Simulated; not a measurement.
**NiHO2: what changed settings do**

Aim: change settings of a sound input for NiHO2 at random, sound and unsound, see how each run ends, and step back from each failure until it runs.

Method: DFT PBE, scalar-relativistic, plane waves, PAW for the reference; the trials change it, as their inputs show.

1 further run of the same task is left out (it didn't finish).

## Step 1: The starting structure

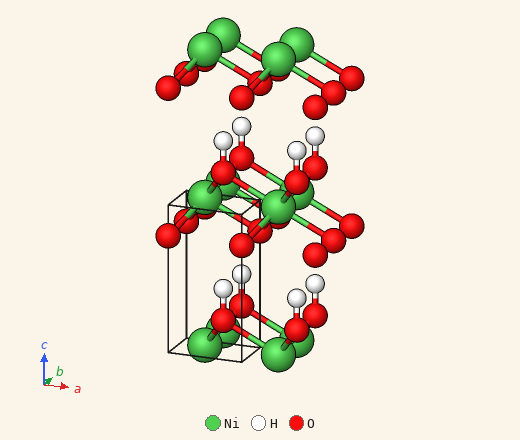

The starting structure, seen slightly off an axis (nickel green, hydrogen white, oxygen red). 2×2×2 cells are drawn. Atoms on the faces are drawn again on the opposite ones.

Structure file:

```cif
data_structure
_symmetry_space_group_name_H-M 'P 1'
_symmetry_Int_Tables_number 1
_cell_length_a 2.9786
_cell_length_b 2.9786
_cell_length_c 4.5792
_cell_angle_alpha 90.000
_cell_angle_beta 90.000
_cell_angle_gamma 120.000
_cell_volume 35.18
loop_
_atom_site_label
_atom_site_type_symbol
_atom_site_fract_x
_atom_site_fract_y
_atom_site_fract_z
_atom_site_occupancy
Ni1 Ni 0.33333 0.66667 0.00710 1
H1 H 0.66667 0.33333 0.44356 1
O1 O 0.00000 0.00000 0.79053 1
O2 O 0.66667 0.33333 0.22883 1
```

Source of the structure: the Materials Project (structure only). It is taken as it stands there.

## Step 2: The reference input

File input.yaml:

```yaml
crystal:
  lattice:
    - [2.9785592401, 0.0, 0.0]
    - [-1.4892796201, 2.5795079686, 0.0]
    - [0.0, 0.0, 4.5792495831]
  atoms:
    - { symbol: Ni, position: [0.33333333, 0.66666667, 0.007101], spin: 2.0 }
    - { symbol: H, position: [0.66666667, 0.33333333, 0.443563] }
    - { symbol: O, position: [0.0, 0.0, 0.790532], spin: -1.0 }
    - { symbol: O, position: [0.66666667, 0.33333333, 0.228834] }
basis:
  ecutwfc: 420
kpoints:
  mp_grid: { grid: [6, 6, 4] }
hamiltonian:
  xc: pbe
scf:
  occupations: { method: gaussian, width: 0.1 }
  lower_state_search: "off"
output:
  forces: true
  stress: true
  eigenvalues: true
  populations: true
magnetization:
  spin_polarized: true
```

It was run beforehand and gave: -1747.1453 eV/atom at zero smearing, pressure -5.26 GPa, largest force 0.874 eV/Å, no gap on the mesh, site moments Ni +0.80, O +0.09 μB, in 18 SCF cycles and 17 s.

Settings here are deliberately varied, not converged. Energies are extrapolated to zero smearing. Many trials also carry a cap on SCF cycles, which stays when other changes are undone.

## Step 3: Trial 1

File input.yaml:

```yaml
crystal:
  lattice:
    - [2.9785592401, 0.0, 0.0]
    - [-1.4892796201, 2.5795079686, 0.0]
    - [0.0, 0.0, 4.5792495831]
  atoms:
    - { symbol: Ni, position: [0.3333333333, 0.6666666667, 0.007101] }
    - { symbol: H, position: [0.6666666667, 0.3333333333, 0.443563] }
    - { symbol: O, position: [0.0, 0.0, 0.790532] }
    - { symbol: O, position: [0.6666666667, 0.3333333333, 0.228834] }
basis:
  ecutwfc: 490
  precision: f64
kpoints:
  mp_grid: { grid: [3, 3, 2] }
hamiltonian:
  xc: pbesol
  dispersion: d3bjatm
scf:
  occupations: { method: fermi_dirac, width: "0.02 Ry" }
output:
  forces: true
  stress: true
  eigenvalues: true
magnetization:
  spin_polarized: true
```

Run with:

```sh
> dft run input.yaml --threads 1 --pin off --max-ram 1331MiB --backend cpu --events-out ev --progress --plain --runs-dir out
```

Output, cut to the lines that bear on the results:

```text
Warning: RAYON_NUM_THREADS=1 ignored (pool sized by the plan → 1); use --threads N
band count auto-derived: 21 (N_el = 31.0; filled up to band 16; 20 by the electrons, moments and atoms)
[...]
Pseudopotentials: kind: paw
Pseudopotential: Ni, paw, valence charge 18, recommended cutoff 420 eV (normal), Ni.paw
Pseudopotential: H, paw, valence charge 1, recommended cutoff 420 eV (normal), H.paw
Pseudopotential: O, paw, valence charge 6, recommended cutoff 420 eV (normal), O.paw
Functional definition: PBEsol
[...]
Crystal: 4 atoms, lattice volume = 35.183 Å³
Basis set: ecut = 490 eV, 881 PW (Γ), exchange–correlation on 48×48×72 points (8 copies of the dense FFT grid, shifted against one another)
[...]
Free energy (F): -6941.084741 eV
[...]
E sigma→0 (E₀):  -6940.840001 eV
Entropy (-TS):   -0.489479 eV (-122.370 meV/atom)
Fermi energy:    7.710932 eV
[...]
--- Forces (eV/Å), atoms counted from 1 ---
  atom   1  Ni     0.00000000     0.00000000    -0.50630801
  atom   2  H     -0.00000000    -0.00000000     0.34815365
  atom   3  O      0.00000000    -0.00000000     1.15942490
  atom   4  O     -0.00000000    -0.00000000    -1.00120490
[...]
--- Stress (GPa, compression-positive) ---
      -14.008380       0.000000       0.000000
        0.000000     -14.008380       0.000000
        0.000000       0.000000     -10.734117
  P = ⅓ Tr σ = -12.9170 GPa (-129.170 kbar)
--- Band table (eV; the first three rows and the last of 12) ---
[... band rows left out ...]
[...]
```

Wall time 9.3 s (1 thread of an x86-64 CPU, shared host); peak memory 0.31 GiB.

The run converges in 20 SCF iterations on 6 irreducible k-points: pressure -12.92 GPa, largest force 1.159 eV/Å, no gap on the mesh, cell moment 0.67 μB. It warns that no starting moments were given.

## Step 4: Trial 2

File input.yaml:

```yaml
crystal:
  lattice:
    - [2.9785592401, 0.0, 0.0]
    - [-1.4892796201, 2.5795079686, 0.0]
    - [0.0, 0.0, 4.5792495831]
  atoms:
    - { symbol: Ni, position: [0.3333333333, 0.6666666667, 0.007101], spin: 0.88 }
    - { symbol: H, position: [0.6666666667, 0.3333333333, 0.443563] }
    - { symbol: O, position: [0.0, 0.0, 0.790532] }
    - { symbol: O, position: [0.6666666667, 0.3333333333, 0.228834] }
basis:
  ecutwfc: 420
kpoints:
  mp_grid: { grid: [1, 6, 1], shift: [0, 0, 0.5] }
hamiltonian:
  xc: pbe
scf:
  occupations: { method: gaussian, width: 0.1 }
  lower_state_search: standard
output:
  forces: true
  stress: true
  eigenvalues: true
  populations: true
magnetization:
  spin_polarized: true
```

Run with:

```sh
> dft run input.yaml --threads 1 --pin off --max-ram 1331MiB --backend cpu --events-out ev --progress --plain --runs-dir out
```

Output:

```text
Warning: crystal.symmetry: narrowed to the stabiliser of the k-point mesh — unitary ops 6 → 2; excluded 4 operations that carry a point of the 1×6×1 mesh (shift [0, 0, 0.5]) off the mesh (the run samples exactly the mesh kpoints.mp_grid names, as under crystal.symmetry.detect: false, and its converged state has the mesh's symmetry, not the crystal's; ε∞, the Born charges and the force constants of a linear response (`dielectric:` by the response, `phonons.method: dfpt`) are averaged over those of the crystal's operations that the state keeps within a tolerance, where `mesh_tensors`, `unaveraged_element` or `gamma_mean_max_change_ev_ang2` stands beside them; a row that `dielectric.field_direction` solves alone is averaged likewise, with nothing beside; a Γ-centred mesh of equal divisions is mapped onto itself by every operation and keeps the whole group, as does a half-shifted one under kpoints.further_shifts: images)
Warning: RAYON_NUM_THREADS=1 ignored (pool sized by the plan → 1); use --threads N
Engine: dft, x86_64-unknown-linux-gnu
Pseudopotentials: kind: paw
Pseudopotential: Ni, paw, valence charge 18, recommended cutoff 420 eV (normal), Ni.paw
Pseudopotential: H, paw, valence charge 1, recommended cutoff 420 eV (normal), H.paw
Pseudopotential: O, paw, valence charge 6, recommended cutoff 420 eV (normal), O.paw
Functional definition: PBE
  parameter kappa = 0.804
  parameter beta = 0.06672455060314922
  exchange = pbe_x(kappa = kappa, mu = beta*pi^2/3)
  correlation = pbe_c(beta = beta)
Crystal: 4 atoms, lattice volume = 35.183 Å³
Basis set: ecut = 420 eV, 687 PW (Γ), exchange–correlation on 40×40×64 points (8 copies of the dense FFT grid, shifted against one another)
Bands: 20, of which v1, the nominal top of the filled ones, is band 16 counted from 1 (15 counted from 0)
Symmetry: 2 space group operations
k-points: 4 of 6 (time reversal used)
Non-local potential: Ni, projectors of the file, l = 0: 3, l = 1: 2, l = 2: 3, l = 3: 1
Non-local potential: H, projectors of the file, l = 0: 2, l = 1: 1
Non-local potential: O, projectors of the file, l = 0: 2, l = 1: 2, l = 2: 1
PAW form: soft (Blöchl's): semilocal exchange-correlation on the pseudo side does not see the compensation charge
PAW one-centre angular grid: Ni, 590 points (default); XC on 64 Gauss nodes
PAW one-centre angular grid: H, 110 points (default); XC on 64 Gauss nodes
PAW one-centre angular grid: O, 110 points (default); XC on 64 Gauss nodes
Initial density: superposition of atomic densities (chi_scale 0.1, normalization cell, long waves kept (reshape's long-wave potential 0.17 eV rms))
Starting moments: Σ|m| = 0.88 μB on 1 of 4 sites
Initial wavefunctions: pseudopotential atomic-orbital guess
Functional: x = pbe(κ = 0.804, μ = 0.2195149727645171), c = pbe(β = 0.06672455060314922)
SCF iter   1: F=—  HF=-6987.472613 eV  |F-HF|=—  |Δ(HF+E_count)|=         —  Δρ=1.98e-1 (↑9.66e-2 ↓1.98e-1)  dr2=2.43e1  dr2_m=1.04e0  M=0.212 μB ∫|m|=0.227 μB  β_m=0.30  ethr=3.10e-3  ⟨swp⟩=4.8  Hψ=652  notcnv=0
Mixer restart at iter 1: flushing history
preconditioner: auto → none  [insulator: Δε(μ)=0.147 eV  Ē_g=12.485 eV  σ=0.100 eV  W_gap=0.59  n_scr=8 (ndim 8)  ℏωp=30.0 eV  f_vac=0.018  D(μ)=2.92/eV (n_scr^D=34)  ε∞_Penn≈6.8]
SCF iter   2: F=—  HF=-6990.164886 eV  |F-HF|=—  |Δ(HF+E_count)|=    2.69e0  Δρ=1.30e-1 (↑9.56e-2 ↓1.30e-1)  dr2=1.21e1  dr2_m=4.39e-1  M=1.000 μB ∫|m|=1.009 μB  β_m=0.25  ethr=3.10e-3  ⟨swp⟩=4.0  Hψ=465  notcnv=0  defer=2
SCF iter   3: F=—  HF=-6987.054643 eV  |F-HF|=—  |Δ(HF+E_count)|=    3.11e0  Δρ=4.62e-2 (↑3.53e-2 ↓4.62e-2)  dr2=4.26e-1  dr2_m=2.28e-1  M=1.000 μB ∫|m|=1.007 μB  β_m=0.37  ethr=3.10e-3  ⟨swp⟩=3.1  Hψ=400  notcnv=0  defer=4
SCF iter   4: F=—  HF=-6987.080631 eV  |F-HF|=—  |Δ(HF+E_count)|=   2.60e-2  Δρ=2.67e-2 (↑2.15e-2 ↓2.67e-2)  dr2=2.03e-1  dr2_m=7.68e-2  M=1.000 μB ∫|m|=1.011 μB  β_m=0.51  ethr=1.37e-3  ⟨swp⟩=3.1  Hψ=350  notcnv=0  defer=3
SCF iter   5: F=—  HF=-6987.198963 eV  |F-HF|=—  |Δ(HF+E_count)|=         —  Δρ=1.12e-2 (↑1.12e-2 ↓1.03e-2)  dr2=1.56e-1  dr2_m=1.14e-3  M=1.000 μB ∫|m|=1.025 μB  β_m=0.51  ethr=6.54e-4  ⟨swp⟩=3.0  Hψ=301  notcnv=0  defer=3
Mixer restart at iter 5: flushing history
SCF iter   6: F=—  HF=-6987.229865 eV  |F-HF|=—  |Δ(HF+E_count)|=   3.09e-2  Δρ=8.46e-3 (↑7.70e-3 ↓8.46e-3)  dr2=7.54e-2  dr2_m=8.58e-4  M=1.000 μB ∫|m|=1.026 μB  β_m=0.41  ethr=5.05e-4  ⟨swp⟩=2.4  Hψ=350  notcnv=0  defer=4
SCF iter   7: F=—  HF=-6987.220309 eV  |F-HF|=—  |Δ(HF+E_count)|=   9.56e-3  Δρ=2.52e-3 (↑2.52e-3 ↓1.90e-3)  dr2=2.99e-3  dr2_m=2.62e-4  M=1.000 μB ∫|m|=1.027 μB  β_m=0.41  ethr=2.43e-4  ⟨swp⟩=2.2  Hψ=279  notcnv=0  defer=4
SCF iter   8: F=—  HF=-6987.222606 eV  |F-HF|=—  |Δ(HF+E_count)|=   2.30e-3  Δρ=1.15e-3 (↑8.66e-4 ↓1.15e-3)  dr2=5.80e-4  dr2_m=1.50e-4  M=1.000 μB ∫|m|=1.027 μB  β_m=0.44  ethr=9.64e-6  ⟨swp⟩=2.6  Hψ=303  notcnv=0  defer=4
SCF iter   9: F=—  HF=-6987.225069 eV  |F-HF|=—  |Δ(HF+E_count)|=   2.46e-3  Δρ=3.12e-4 (↑2.97e-4 ↓3.12e-4)  dr2=4.30e-5  dr2_m=1.42e-5  M=1.000 μB ∫|m|=1.028 μB  β_m=0.54  ethr=1.87e-6  ⟨swp⟩=2.0  Hψ=230  notcnv=0  defer=4
SCF iter  10: F=—  HF=-6987.225238 eV  |F-HF|=—  |Δ(HF+E_count)|=   1.69e-4  Δρ=9.17e-5 (↑7.30e-5 ↓9.17e-5)  dr2=1.45e-6  dr2_m=1.22e-6  M=1.000 μB ∫|m|=1.029 μB  β_m=0.66  ethr=1.39e-7  ⟨swp⟩=2.0  Hψ=253  notcnv=0  defer=4
SCF iter  11: F=—  HF=-6987.225240 eV  |F-HF|=—  |Δ(HF+E_count)|=   1.48e-6  Δρ=2.75e-5 (↑2.75e-5 ↓1.63e-5)  dr2=2.28e-7  dr2_m=8.90e-8  M=1.000 μB ∫|m|=1.029 μB  β_m=0.68  ethr=4.67e-9  ⟨swp⟩=2.0  Hψ=269  notcnv=0  defer=4
SCF iter  12: F=—  HF=-6987.225240 eV  |F-HF|=—  |Δ(HF+E_count)|=   1.53e-8  Δρ=6.93e-6 (↑5.37e-6 ↓6.93e-6)  dr2=1.84e-8  dr2_m=6.34e-9  M=1.000 μB ∫|m|=1.029 μB  β_m=0.74  ethr=7.35e-10  ⟨swp⟩=2.0  Hψ=243  notcnv=0  defer=4
SCF iter  13: F=-6987.225240 eV  HF=-6987.225240 eV  |F-HF|=5.83e-9  |Δ(HF+E_count)|=  1.52e-10  Δρ=2.65e-6 (↑2.02e-6 ↓2.65e-6)  dr2=6.57e-9  dr2_m=1.76e-10  M=1.000 μB ∫|m|=1.029 μB  ethr=5.94e-11  ⟨swp⟩=4.8  Hψ=641  notcnv=0
SCF 1 converged in 13 iterations: F = -6987.225240 eV  dr2 = 6.57e-9
SCF converged after 13 iterations
Magnetization: 1.0000 μB (16.0000 up, 15.0000 down)
Absolute magnetization: 1.0281 μB (∫|ρ↑−ρ↓|, with the PAW one-centre terms)
Spin contamination: 0.0126 ħ² per cell (⟨S²⟩ above its minimum at these occupations)
Per-site moments (μB) at R_I (Å): [(0.7545673466165411, 0.8188709151811778), (0.0021965170252572293, 0.4056102945384105), (0.11435558493230621, 0.8188709151811778), (0.038805574740640315, 0.4056102945384105)]
Free energy (F): -6987.225240 eV
Harris-Foulkes:  -6987.225240 eV  (|F-HF|=5.83e-9)
Internal energy: -6987.212008 eV  (E = F + TS)
E sigma→0 (E₀):  -6987.218624 eV
Entropy (-TS):   -0.013231 eV (-3.308 meV/atom)
Fermi energy:    8.213098 eV
--- Per-component energies (eV) ---
  E_band       = -491.803840
  E_kinetic    = 640.433378
  E_local      = -5815.971629  (includes V_loc(G=0)·N_el)
  E_nonlocal   = 733.970056
  E_hartree    = 2423.724860
  E_xc         = -238.009849
  E_vxc        = -304.778771  (∫ρ·V_xc dr)
  E_paw        = -1944.451431  (= ΣΔE_a)
  E_vpaw       = -592.915370  (= ΣTr[D̂ρ^β])
  E_aug_tail   = 0.004504  (compensation charges beyond the density's cutoff)
  E_ewald      = -2786.911898
  E_smearing   = -0.013231  (= −TS)
  E_closure    = -0.000000  (closes the sum)
  Σ components = -6987.225240   (vs F -6987.225240, Δ=0.00e0)
--- Forces (eV/Å), atoms counted from 1 ---
  atom   1  Ni    -0.00000000     0.30008494    -0.79418431
  atom   2  H      0.00000000    -0.16325871     0.29816138
  atom   3  O      0.00000000    -0.33690613     1.42517514
  atom   4  O     -0.00000000     0.20008070    -0.92920099
  max |Σ_I F_I| component: 4.88e-5 eV/Å
--- Stress (GPa, compression-positive) ---
       -1.020165      -0.000000      -0.000000
       -0.000000       2.532306       4.983829
       -0.000000       4.983863       0.225138
  P = ⅓ Tr σ = 0.5791 GPa (5.791 kbar)
--- Band table (eV; the first three rows and the last of 8) ---
  k-point 0 ↑: bands = ["-96.5851", "-57.2689", "-56.8504", "-56.7096", "-12.5747", "-10.4157", "-0.0763", "2.4648", "2.5018", "3.7559", "5.5025", "5.5670", "5.6384", "5.6970", "6.6321", "8.5142", "8.5473", "14.1348", "15.0406", "18.3709"]
  k-point 1 ↑: bands = ["-96.5847", "-57.2703", "-56.8559", "-56.7089", "-12.4292", "-10.2759", "-0.1864", "2.2607", "2.6249", "4.2261", "4.5074", "4.8288", "5.8145", "6.2532", "6.9056", "7.7397", "8.3677", "14.7447", "15.8973", "18.8221"]
  k-point 2 ↑: bands = ["-96.5838", "-57.2729", "-56.8669", "-56.7074", "-12.1346", "-9.9647", "-0.3513", "1.8811", "2.8145", "3.3555", "4.4623", "4.7949", "5.8915", "6.2346", "6.4591", "7.4039", "8.2345", "15.4193", "17.1242", "19.0331"]
  k-point 3 ↓: bands = ["-95.5772", "-56.3428", "-56.1150", "-55.4567", "-11.8469", "-9.5682", "-0.2338", "1.6999", "3.2932", "3.6146", "4.6549", "5.0620", "6.3621", "6.3724", "6.8063", "8.9104", "9.0524", "15.8582", "16.9897", "19.3212"]
--- Löwdin populations: 4 sites ---
  site symbol       q [e]    m [muB]
     0     Ni     16.9655     0.7203
     1      H      0.6393     0.0085
     2      O      6.6333     0.1604
     3      O      6.6084     0.1086
  spilling = 0.004950 (of n_electrons = 31.000000)
```

It took 4.8 s on 1 thread of an x86-64 CPU, shared host; peak memory 0.31 GiB.

The run converges in 13 SCF iterations on 4 irreducible k-points: energy 341 meV per atom above the reference, pressure 0.58 GPa, largest force 1.464 eV/Å, no gap on the mesh, cell moment 1.00 μB. It warns that the mesh lowers the symmetry.

(Continued in part 2 of 3.)
